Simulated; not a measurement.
## Single-point calculation, with input and output: Fe$_{9}$Co$_{7}$ (part 1 of 2)

The run: single-point calculation of Fe$_{9}$Co$_{7}$ (Pm-3m, 16 atoms in the cell). Method and program: DFT, PBE, plane waves, PAW, Ueff = 2 eV on Fe d, spin-polarised.

The structure derives from a Materials Project entry. Figures and captions count atoms from 1; the log counts them from 0 in places.

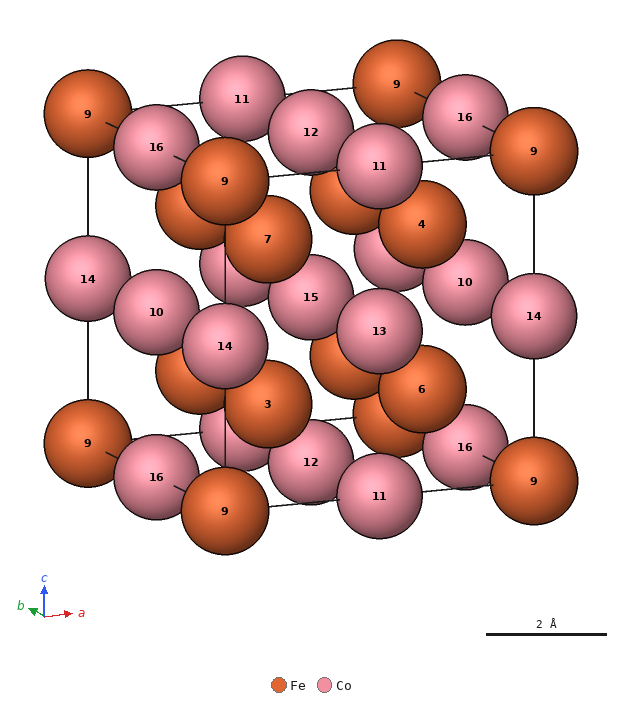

Figure 1. The structure (spheres-only view of the cell of the calculation, seen slightly off an axis; atoms are numbered from 1 in the order of the input).

Results in brief

```csv
quantity,value
outcome,converged
space group (tolerance 0.01 Å),Pm-3m (221)
electrons treated,263
free energy,−76196.9348 eV
Fermi energy,18.633 eV
gap on the k-point mesh,none (metallic)
net moment of the cell,37.88 μB
integrated absolute moment,40.41 μB
pressure,5.99 GPa
largest force (length of the vector),0.045 eV/Å
hardware,"4 threads of Intel Xeon @ 2.50GHz (Skylake/Cascade Lake), 189 GiB of memory available, shared host"
wall time,2.9 min (CPU time 11 min)
peak memory,1.9 GiB
```

Notes

Settings chosen away from the usual ones: accuracy set to medium; hamiltonian.hubbard set to {"sites": [{"species": "Fe", "l": "d", "u_eff": 2.0}], "double_counting": "fll"}; scf.eigensolver.kind set to davidson; basis.precision set to f64. The cell is under a pressure of 6.0 GPa at this level, so it is not at its equilibrium volume.

The input
```yaml
crystal:
  lattice:
    - [5.67308726, 0.0, 0.0]
    - [0.0, 5.67308726, 0.0]
    - [0.0, 0.0, 5.67308726]
  atoms:
    - { symbol: Fe, position: [0.7498890219, 0.7498890219, 0.7498890219], spin: 3.08 }
    - { symbol: Fe, position: [0.2501109781, 0.7498890219, 0.7498890219], spin: 3.08 }
    - { symbol: Fe, position: [0.2501109781, 0.2501109781, 0.2501109781], spin: 3.08 }
    - { symbol: Fe, position: [0.7498890219, 0.2501109781, 0.7498890219], spin: 3.08 }
    - { symbol: Fe, position: [0.7498890219, 0.7498890219, 0.2501109781], spin: 3.08 }
    - { symbol: Fe, position: [0.7498890219, 0.2501109781, 0.2501109781], spin: 3.08 }
    - { symbol: Fe, position: [0.2501109781, 0.2501109781, 0.7498890219], spin: 3.08 }
    - { symbol: Fe, position: [0.2501109781, 0.7498890219, 0.2501109781], spin: 3.08 }
    - { symbol: Fe, position: [0.0, 0.0, 0.0], spin: 2.71 }
    - { symbol: Co, position: [0.0, 0.5, 0.5], spin: 2.01 }
    - { symbol: Co, position: [0.5, 0.0, 0.0], spin: 2.02 }
    - { symbol: Co, position: [0.5, 0.5, 0.0], spin: 2.01 }
    - { symbol: Co, position: [0.5, 0.0, 0.5], spin: 2.01 }
    - { symbol: Co, position: [0.0, 0.0, 0.5], spin: 2.02 }
    - { symbol: Co, position: [0.5, 0.5, 0.5], spin: 2.02 }
    - { symbol: Co, position: [0.0, 0.5, 0.0], spin: 2.02 }
basis:
  ecutwfc: 420
  precision: f64
kpoints:
  mp_grid: { grid: [6, 6, 6] }
hamiltonian:
  xc: pbe
  hubbard: { sites: [{ species: Fe, l: d, u_eff: 2.0 }], double_counting: fll }
scf:
  occupations: { method: gaussian, width: 0.1 }
  eigensolver: { kind: davidson }
output:
  forces: true
  eigenvalues: true
  stress: true
magnetization:
  spin_polarized: true
accuracy: medium
```

Run as:
```bash
dft run input.yaml --threads 4 --pin off --max-ram 10240MiB --backend cpu --events-out ev --progress --plain --runs-dir out
```

Output
```
Fe: projections on atomic orbitals take those of the free atom [Ne] 3s2 3p6 3d6 4s2, of charge +0.00 (hamiltonian.pseudopotentials.projection_atoms); the dataset's partial waves leave at most 1.1e-6 of an orbital's norm unspanned inside its sphere
Co: projections on atomic orbitals take those of the free atom [Ne] 3s2 3p6 3d7 4s2, of charge +0.00 (hamiltonian.pseudopotentials.projection_atoms); the dataset's partial waves leave at most 1.4e-6 of an orbital's norm unspanned inside its sphere
Engine: dft, x86_64-unknown-linux-gnu
Pseudopotentials: kind: paw
Pseudopotential: Fe, paw, valence charge 16, recommended cutoff 420 eV (normal), Fe.paw
Pseudopotential: Co, paw, valence charge 17, recommended cutoff 420 eV (normal), Co.paw
Functional definition: PBE
  parameter kappa = 0.804
  parameter beta = 0.06672455060314922
  exchange = pbe_x(kappa = kappa, mu = beta*pi^2/3)
  correlation = pbe_c(beta = beta)
davidson cushion auto → off  (block headroom 30 ≥ Hubbard manifold empty extent 18; pin scf.eigensolver.cushion to override)
Crystal: 16 atoms, lattice volume = 182.582 Å³
Basis set: ecut = 420 eV, 3575 PW (Γ), exchange–correlation on 80×80×80 points (8 copies of the dense FFT grid, shifted against one another)
Bands: 183, of which v1, the nominal top of the filled ones, is band 132 counted from 1 (131 counted from 0)
Symmetry: 48 space group operations
Space group: Pm-3m (ITA 221), of the structure as read, at distance tolerance 5.7e-5 Å
Magnetic group: BNS 221.92 (UNI 1594), of the structure as read, at distance tolerance 5.7e-5 Å
k-points: 20 of 216
Non-local potential: Fe, projectors of the file, l = 0: 3, l = 1: 2, l = 2: 3, l = 3: 1
Non-local potential: Co, projectors of the file, l = 0: 3, l = 1: 2, l = 2: 3, l = 3: 1
PAW form: soft (Blöchl's): semilocal exchange-correlation on the pseudo side does not see the compensation charge
PAW one-centre angular grid: Fe, 590 points (default); XC on 64 Gauss nodes
PAW one-centre angular grid: Co, 590 points (default); XC on 64 Gauss nodes
Initial density: superposition of atomic densities (chi_scale 0.1, normalization cell)
Starting moments: Σ|m| = 41.46 μB on 16 of 16 sites
Initial wavefunctions: pseudopotential atomic-orbital guess
Functional: x = pbe(κ = 0.804, μ = 0.2195149727645171), c = pbe(β = 0.06672455060314922)
iter 1 solved again at ethr=7.97e-3 eV; its pass at ethr=1.00e-1 eV (dr2=2.10e1 eV) is discarded
SCF iter   1: F=—  HF=-76194.284288 eV  |F-HF|=—  |Δ(HF+E_count)|=         —  Δρ=1.00e-1 (↑2.07e-2 ↓1.00e-1)  dr2=2.09e1  dr2_m=3.77e0  M=38.404 μB ∫|m|=38.888 μB  β_m=0.30  ethr=7.97e-3  ⟨swp⟩=2.7  Hψ=35569  notcnv=0
preconditioner: auto → Kerker (q_TF=auto, 2.899 Å⁻¹)  [metal: Δε(μ)=0.037 eV  Ē_g=8.895 eV  σ=0.100 eV  W_gap=0.20  n_scr=80 (ndim 8)  ℏωp=31.9 eV  f_vac=0.000  D(μ)=4.49/eV (n_scr^D=26)]
spin=Collinear: Kerker preconditioning applied to the charge; magnetization (m = ρ↑ − ρ↓) channel mixes plain (no charge-response kernel on spin).
SCF iter   2: F=—  HF=-76195.872495 eV  |F-HF|=—  |Δ(HF+E_count)|=    1.59e0  Δρ=9.38e-2 (↑3.51e-2 ↓9.38e-2)  dr2=1.98e1  dr2_m=1.98e0  M=37.889 μB ∫|m|=38.755 μB  β_m=0.30  ethr=7.93e-3  ⟨swp⟩=2.4  Hψ=14679  notcnv=0
iter 3 solved again at ethr=5.87e-4 eV; its pass at ethr=7.52e-3 eV (dr2=1.54e0 eV) is discarded
SCF iter   3: F=—  HF=-76195.808824 eV  |F-HF|=—  |Δ(HF+E_count)|=   6.37e-2  Δρ=3.90e-2 (↑1.13e-2 ↓3.90e-2)  dr2=1.53e0  dr2_m=9.72e-1  M=38.201 μB ∫|m|=39.352 μB  β_m=0.30  ethr=5.87e-4  ⟨swp⟩=3.0  Hψ=28229  notcnv=0  defer=10
SCF iter   4: F=—  HF=-76196.107849 eV  |F-HF|=—  |Δ(HF+E_count)|=   2.99e-1  Δρ=2.16e-2 (↑1.50e-2 ↓2.16e-2)  dr2=3.61e-1  dr2_m=4.94e-1  M=38.091 μB ∫|m|=39.525 μB  β_m=0.30  ethr=5.80e-4  ⟨swp⟩=3.5  Hψ=14752  notcnv=0  defer=8
SCF iter   5: F=—  HF=-76196.419551 eV  |F-HF|=—  |Δ(HF+E_count)|=   3.12e-1  Δρ=1.44e-2 (↑1.26e-2 ↓1.44e-2)  dr2=5.35e-2  dr2_m=2.78e-1  M=38.016 μB ∫|m|=39.682 μB  β_m=0.30  ethr=1.37e-4  ⟨swp⟩=3.5  Hψ=14680  notcnv=0  defer=42
SCF iter   6: F=—  HF=-76196.648377 eV  |F-HF|=—  |Δ(HF+E_count)|=   2.29e-1  Δρ=1.28e-2 (↑1.09e-2 ↓1.28e-2)  dr2=1.99e-1  dr2_m=1.82e-1  M=37.922 μB ∫|m|=39.788 μB  β_m=1.00  ethr=2.04e-5  ⟨swp⟩=3.7  Hψ=18086  notcnv=0  defer=25
SCF iter   7: F=—  HF=-76196.799849 eV  |F-HF|=—  |Δ(HF+E_count)|=   1.51e-1  Δρ=6.87e-3 (↑5.20e-3 ↓6.87e-3)  dr2=1.69e-1  dr2_m=2.02e-2  M=37.814 μB ∫|m|=40.131 μB  β_m=0.30  ethr=2.04e-5  ⟨swp⟩=4.2  Hψ=17646  notcnv=0  defer=27
SCF iter   8: F=—  HF=-76196.854655 eV  |F-HF|=—  |Δ(HF+E_count)|=   5.48e-2  Δρ=3.48e-3 (↑3.48e-3 ↓2.61e-3)  dr2=8.07e-3  dr2_m=1.40e-2  M=37.852 μB ∫|m|=40.198 μB  β_m=0.30  ethr=2.04e-5  ⟨swp⟩=2.9  Hψ=12822  notcnv=0  defer=14
SCF iter   9: F=—  HF=-76196.885647 eV  |F-HF|=—  |Δ(HF+E_count)|=   3.10e-2  Δρ=3.26e-3 (↑2.22e-3 ↓3.26e-3)  dr2=4.68e-3  dr2_m=1.15e-2  M=37.875 μB ∫|m|=40.255 μB  β_m=0.30  ethr=3.07e-6  ⟨swp⟩=3.5  Hψ=14901  notcnv=0  defer=12
SCF iter  10: F=—  HF=-76196.906231 eV  |F-HF|=—  |Δ(HF+E_count)|=   2.06e-2  Δρ=2.44e-3 (↑1.72e-3 ↓2.44e-3)  dr2=1.78e-3  dr2_m=6.86e-3  M=37.878 μB ∫|m|=40.285 μB  β_m=0.30  ethr=1.78e-6  ⟨swp⟩=3.0  Hψ=12802  notcnv=0  defer=11
SCF iter  11: F=—  HF=-76196.918458 eV  |F-HF|=—  |Δ(HF+E_count)|=   1.22e-2  Δρ=2.03e-3 (↑1.35e-3 ↓2.03e-3)  dr2=1.61e-3  dr2_m=4.51e-3  M=37.884 μB ∫|m|=40.315 μB  β_m=0.30  ethr=6.76e-7  ⟨swp⟩=3.4  Hψ=14895  notcnv=0  defer=9
Mixer restart at iter 11: flushing history
spin-set hold released at iteration 11 (site moments contracting): the magnetisation degrees of freedom join the quasi-Newton model from the next iteration; the mixer history was flushed
SCF iter  12: F=—  HF=-76196.924930 eV  |F-HF|=—  |Δ(HF+E_count)|=   6.47e-3  Δρ=1.69e-3 (↑9.58e-4 ↓1.69e-3)  dr2=8.01e-4  dr2_m=2.82e-3  M=37.882 μB ∫|m|=40.333 μB  β_m=0.65  ethr=6.12e-7  ⟨swp⟩=2.6  Hψ=12798  notcnv=0  defer=10
SCF iter  13: F=—  HF=-76196.936127 eV  |F-HF|=—  |Δ(HF+E_count)|=   1.12e-2  Δρ=4.25e-3 (↑1.82e-3 ↓4.25e-3)  dr2=5.02e-2  dr2_m=3.50e-3  M=37.908 μB ∫|m|=40.389 μB  β_m=0.36  ethr=3.05e-7  ⟨swp⟩=4.0  Hψ=19596  notcnv=0  defer=2  recentre
SCF iter  14: F=—  HF=-76196.933622 eV  |F-HF|=—  |Δ(HF+E_count)|=   2.50e-3  Δρ=1.35e-3 (↑3.74e-4 ↓1.35e-3)  dr2=2.56e-3  dr2_m=8.83e-4  M=37.881 μB ∫|m|=40.379 μB  β_m=0.53  ethr=3.05e-7  ⟨swp⟩=4.0  Hψ=18550  notcnv=0  defer=2
SCF iter  15: F=—  HF=-76196.934714 eV  |F-HF|=—  |Δ(HF+E_count)|=   1.09e-3  Δρ=1.12e-3 (↑2.69e-4 ↓1.12e-3)  dr2=2.60e-3  dr2_m=4.39e-4  M=37.884 μB ∫|m|=40.399 μB  β_m=0.55  ethr=3.05e-7  ⟨swp⟩=3.4  Hψ=14198  notcnv=0  defer=1
SCF iter  16: F=—  HF=-76196.934777 eV  |F-HF|=—  |Δ(HF+E_count)|=   6.26e-5  Δρ=4.56e-4 (↑1.38e-4 ↓4.56e-4)  dr2=4.63e-4  dr2_m=6.42e-5  M=37.882 μB ∫|m|=40.401 μB  β_m=0.51  ethr=3.05e-7  ⟨swp⟩=3.0  Hψ=13375  notcnv=0
SCF iter  17: F=—  HF=-76196.934780 eV  |F-HF|=—  |Δ(HF+E_count)|=   3.29e-6  Δρ=3.16e-4 (↑1.28e-4 ↓3.16e-4)  dr2=2.79e-4  dr2_m=1.80e-5  M=37.883 μB ∫|m|=40.401 μB  β_m=0.41  ethr=1.76e-7  ⟨swp⟩=3.0  Hψ=13090  notcnv=0
SCF iter  18: F=—  HF=-76196.934770 eV  |F-HF|=—  |Δ(HF+E_count)|=   9.68e-6  Δρ=1.19e-4 (↑5.36e-5 ↓1.19e-4)  dr2=3.18e-5  dr2_m=3.09e-6  M=37.884 μB ∫|m|=40.401 μB  β_m=0.63  ethr=1.06e-7  ⟨swp⟩=2.0  Hψ=12647  notcnv=0
SCF iter  19: F=—  HF=-76196.934780 eV  |F-HF|=—  |Δ(HF+E_count)|=   9.42e-6  Δρ=1.10e-4 (↑4.20e-5 ↓1.10e-4)  dr2=3.32e-5  dr2_m=2.90e-6  M=37.884 μB ∫|m|=40.401 μB  β_m=0.65  ethr=1.21e-8  ⟨swp⟩=3.1  Hψ=13067  notcnv=0
SCF iter  20: F=—  HF=-76196.934780 eV  |F-HF|=—  |Δ(HF+E_count)|=   1.04e-7  Δρ=6.53e-5 (↑2.79e-5 ↓6.53e-5)  dr2=1.21e-5  dr2_m=7.38e-7  M=37.883 μB ∫|m|=40.400 μB  β_m=0.51  ethr=1.21e-8  ⟨swp⟩=2.0  Hψ=12643  notcnv=0
SCF iter  21: F=—  HF=-76196.934780 eV  |F-HF|=—  |Δ(HF+E_count)|=   2.20e-7  Δρ=7.65e-5 (↑2.04e-5 ↓7.65e-5)  dr2=1.28e-5  dr2_m=1.61e-6  M=37.883 μB ∫|m|=40.400 μB  β_m=0.42  ethr=4.59e-9  ⟨swp⟩=2.9  Hψ=12949  notcnv=0
SCF iter  22: F=—  HF=-76196.934779 eV  |F-HF|=—  |Δ(HF+E_count)|=   1.03e-7  Δρ=4.03e-5 (↑1.40e-5 ↓4.03e-5)  dr2=3.70e-6  dr2_m=4.26e-7  M=37.883 μB ∫|m|=40.400 μB  β_m=0.71  ethr=4.59e-9  ⟨swp⟩=2.0  Hψ=12643  notcnv=0
SCF iter  23: F=—  HF=-76196.934780 eV  |F-HF|=—  |Δ(HF+E_count)|=   2.74e-8  Δρ=1.21e-5 (↑5.25e-6 ↓1.21e-5)  dr2=4.80e-7  dr2_m=3.46e-8  M=37.883 μB ∫|m|=40.400 μB  β_m=0.62  ethr=1.40e-9  ⟨swp⟩=2.1  Hψ=12654  notcnv=0
SCF iter  24: F=-76196.934779 eV  HF=-76196.934779 eV  |F-HF|=2.96e-8  |Δ(HF+E_count)|=   2.10e-8  Δρ=4.98e-6 (↑2.03e-6 ↓4.98e-6)  dr2=4.41e-8  dr2_m=1.08e-8  M=37.883 μB ∫|m|=40.400 μB  ethr=1.83e-10  ⟨swp⟩=3.1  Hψ=13128  notcnv=0
SCF 1 converged in 24 iterations: F = -76196.934779 eV  dr2 = 4.41e-8
  Residual-converged pass: ⟨swp⟩=3.0  Hψ=14120  notcnv=0  max |occ|·‖R‖ = 6.6e-6 eV (tolerance 6.7e-6 eV)  dr2=4.51e-8  dr2_m=1.09e-8  dr2_onsite=2.21e-8  max |Δocc| = 2.8e-9
  greatest PAW one-centre occupation: 1.003 electrons in one spin orbital (limit 2), on the Fe atom at site 8 (counted from 0), in its partial waves of l = 1
```

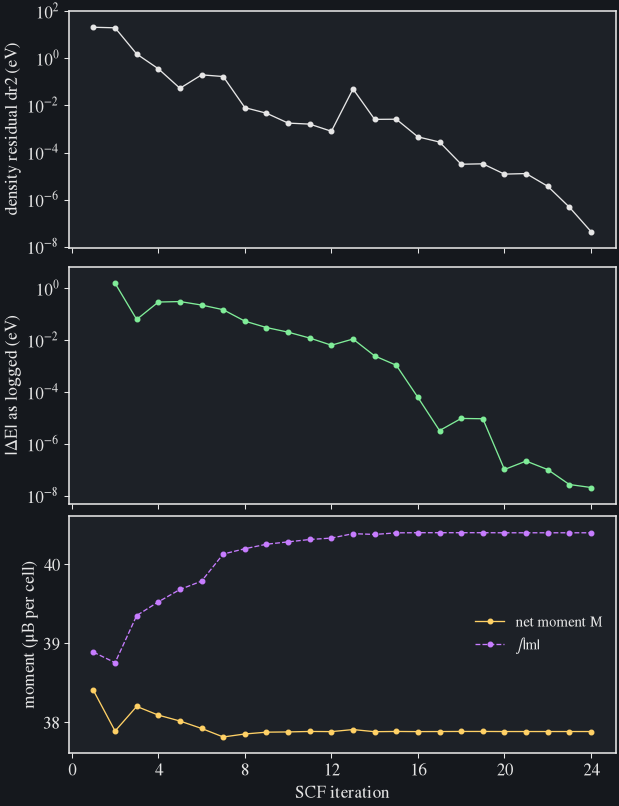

Figure 2. Convergence of the self-consistent field: density residual dr2, size of the energy change and magnetic moment against the SCF iteration. The residual falls unevenly and jumps up by a factor of two or more 2 times on the way down. The net moment goes from 38.4 to 37.9 μB per cell.

```
SCF converged after 24 iterations
Magnetization: 37.8827 μB (150.4413 up, 112.5587 down)
Absolute magnetization: 40.4074 μB (∫|ρ↑−ρ↓|, with the PAW one-centre terms)
Spin contamination: 0.9069 ħ² per cell (⟨S²⟩ above its minimum at these occupations)
Per-site moments (μB) at R_I (Å): [(3.001231367987074, 1.0128641998810073), (3.0012313679870735, 1.0128641998810075), (3.0012313679870752, 1.012864199881008), (3.001231367987075, 1.0128641998810075), (3.001231367987076, 1.0128641998810075), (3.0012313679870752, 1.0128641998810077), (3.0012313679870757, 1.0128641998810077), (3.0012313679870757, 1.0128641998810077), (2.629737172612802, 1.0137638452004072), (1.7447596564259364, 1.0131641704147625), (1.7461167239790978, 1.0134640521616318), (1.7447596564259362, 1.0131641704147625), (1.7447596564259371, 1.0131641704147625), (1.7461167239791004, 1.0134640521616318), (1.7576740390248222, 1.0128641998810073), (1.7461167239791007, 1.0134640521616318)]
Free energy (F): -76196.934779 eV
Harris-Foulkes:  -76196.934779 eV  (|F-HF|=2.96e-8)
Internal energy: -76196.906737 eV  (E = F + TS)
E sigma→0 (E₀):  -76196.920758 eV
Entropy (-TS):   -0.028042 eV (-1.753 meV/atom)
Fermi energy:    18.633110 eV
--- Per-component energies (eV) ---
  E_band       = -3777.992451
  E_kinetic    = 6306.619299
  E_local      = -39003.941418  (includes V_loc(G=0)·N_el)
  E_nonlocal   = 5172.333124
  E_hartree    = 16354.519017
  E_xc         = -2168.936603
  E_vxc        = -2795.532477  (∫ρ·V_xc dr)
  E_hubbard    = 11.017866  (on-site DFT+U / exact-exchange correction)
  E_vhub       = -38.278108  (the Hubbard potential's part of the band-sum identity)
  E_paw        = -22917.106575  (= ΣΔE_a)
  E_vpaw       = -6128.245780  (= ΣTr[D̂ρ^β])
  E_aug_tail   = 0.009807  (compensation charges beyond the density's cutoff)
  E_ewald      = -39951.421254
  E_smearing   = -0.028042  (= −TS)
  E_closure    = -0.000000  (closes the sum)
  Σ components = -76196.934779   (vs F -76196.934779, Δ=0.00e0)
```
